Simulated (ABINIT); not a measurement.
A series of runs on WS2 (Tungstenite).

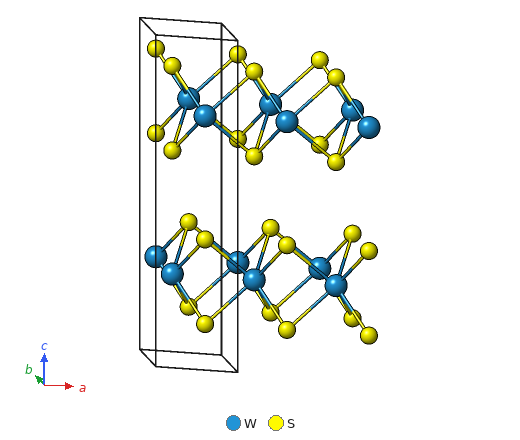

The structure (tungsten blue, sulfur yellow). 3×2×1 cells are drawn.

Symmetry: P6_3/mmc, No. 194, hexagonal system. The conventional cell has a = 3.153 Å, b = 3.153 Å, c = 12.323 Å, α = 90.00°, β = 90.00°, γ = 120.00°. W has 6 S at 2.40 Å nearest. Nearest to S lie 3 W at 2.40 Å. Farther neighbours and most contacts between anions are not listed.

```xyz
6
Lattice="3.1532 0.0000 0.0000 -1.5766 2.7308 0.0000 0.0000 0.0000 12.3230" Properties=species:S:1:pos:R:3 pbc="T T T"
W     0.0000    1.8205    3.0808
W     1.5766    0.9103    9.2423
S     0.0000    1.8205    7.6711
S     1.5766    0.9103    1.5096
S     0.0000    1.8205   10.8134
S     1.5766    0.9103    4.6519
```

The cell and positions come from the Crystallography Open Database and are kept as given unless a step says otherwise. Spin-orbit coupling is left out unless a run names it.

G0W0 on PBE (3×3×1 mesh, Godby-Needs plasmon pole), bands and screening cutoff raised together. Program: ABINIT 10.8.3.

```csv
run,1000 / bands,G0W0 gap (eV)
"1000 bands, screening to 375.5 eV",1,1.950
"697 bands, screening to 292.8 eV",1.435,1.957
"320 bands, screening to 169 eV",3.125,1.974
"219 bands, screening to 127.6 eV",4.566,1.973
"147 bands, screening to 93.9 eV",6.803,1.977
```

Question: Fit the values against 1000 / bands by a straight line and predict the withheld run, 479 bands, screening to 225.3 eV (1000 / bands = 2.088). How good is the prediction?

Least squares: the means are x = 3.386 and y = 1.966 eV; Σ(x − x̄)(y − ȳ) = 0.0995 and Σ(x − x̄)² = 22.64, so the slope is 0.004396.

G0W0: 1.951 +0.00440 x eV, with an r.m.s. residual of 0.005 eV. It predicts 1.960 eV; the run gave 1.963 eV, a miss of +0.003 eV, 11 % of the range of the series. The form holds roughly.

With all rows in place the slope between neighbours lies between -0.0006939 and +0.0161, so the series is no line and its intercept is not to be trusted.

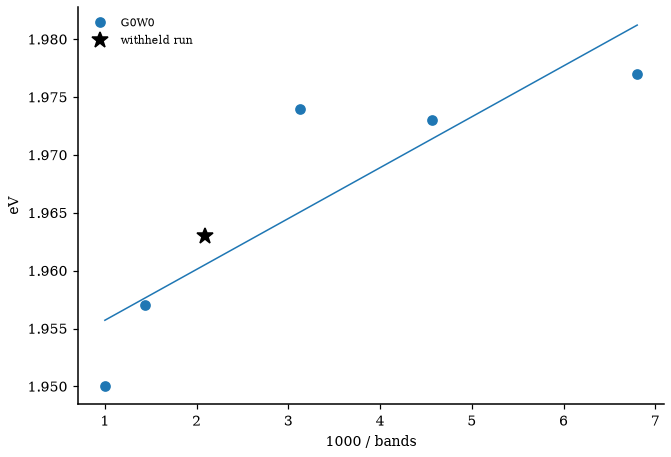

The fit and the withheld run.

Limits: not at the basis limit; no spin-orbit coupling; coarse k mesh.

Measured cost of this study's runs, whether or not they are used above (ABINIT, PBE, WS2, 6 atoms, cutoff 31 Ha), on shared hosts:

| run | k-mesh | bands | screening cutoff | frequencies | hardware | wall time |
| --- | --- | --- | --- | --- | --- | --- |
| SCF | 6×6×2 | – | – | – | 4 MPI ranks of Arm Neoverse V1 | 39 s |
| states at fixed density | 3×3×1 | 1100 | – | – | 3 MPI ranks of Arm Neoverse V1 | 21 min |
| screening | 3×3×1 | 147 | 3.5 Ha | plasmon pole | 4 MPI ranks of Arm Neoverse V1 | 25 s |
| G0W0 self-energy | 3×3×1 | 147 | 3.5 Ha | plasmon pole | 4 MPI ranks of Arm Neoverse V1 | 7.2 s |
| screening | 3×3×1 | 219 | 4.7 Ha | plasmon pole | 4 MPI ranks of Arm Neoverse V1 | 43 s |
| G0W0 self-energy | 3×3×1 | 219 | 4.7 Ha | plasmon pole | 4 MPI ranks of Arm Neoverse V1 | 13 s |
| screening | 3×3×1 | 320 | 6.2 Ha | plasmon pole | 4 MPI ranks of Arm Neoverse V1 | 74 s |
| G0W0 self-energy | 3×3×1 | 320 | 6.2 Ha | plasmon pole | 4 MPI ranks of Arm Neoverse V1 | 36 s |
| screening | 3×3×1 | 479 | 8.3 Ha | plasmon pole | 4 MPI ranks of Arm Neoverse V1 | 2.5 min |
| G0W0 self-energy | 3×3×1 | 479 | 8.3 Ha | plasmon pole | 4 MPI ranks of Arm Neoverse V1 | 1.8 min |
| screening | 3×3×1 | 697 | 10.8 Ha | plasmon pole | 4 MPI ranks of Arm Neoverse V1 | 6.3 min |
| G0W0 self-energy | 3×3×1 | 697 | 10.8 Ha | plasmon pole | 4 MPI ranks of Arm Neoverse V1 | 5.9 min |
| screening | 3×3×1 | 1000 | 13.8 Ha | plasmon pole | 4 MPI ranks of Arm Neoverse V1 | 14 min |
| G0W0 self-energy | 3×3×1 | 1000 | 13.8 Ha | plasmon pole | 4 MPI ranks of Arm Neoverse V1 | 15 min |

Each time is that of one step. Some steps read the files of earlier runs, which need not all be listed here.

[Paths, hosts, dates, memory and timing lines, banners, echoed tables and standing remarks are left out of the program output.]

[Logs are printed without paths, hosts, clocks, repeated set-up lines and the standing remarks that a program may print on its own settings, such as how far it seeks lower states.]

[Runs of the session that timed out or met a known fault of the program may be left out.]

[Hosts, paths, dates, database ids (printed as entryN), source tags and the programs' standing remarks are cut or masked in the printed files.]

[G0W0 gaps are taken among the corrected bands and points alone; a level outside them can change the order at an edge.]

[Where the unnamed code stands beside ABINIT at settings called matched, ABINIT's density can come from a denser mesh and the files from another edition; pairs whose starting gaps differed by over 0.03 eV were left out, so agreement reads better than it is.]
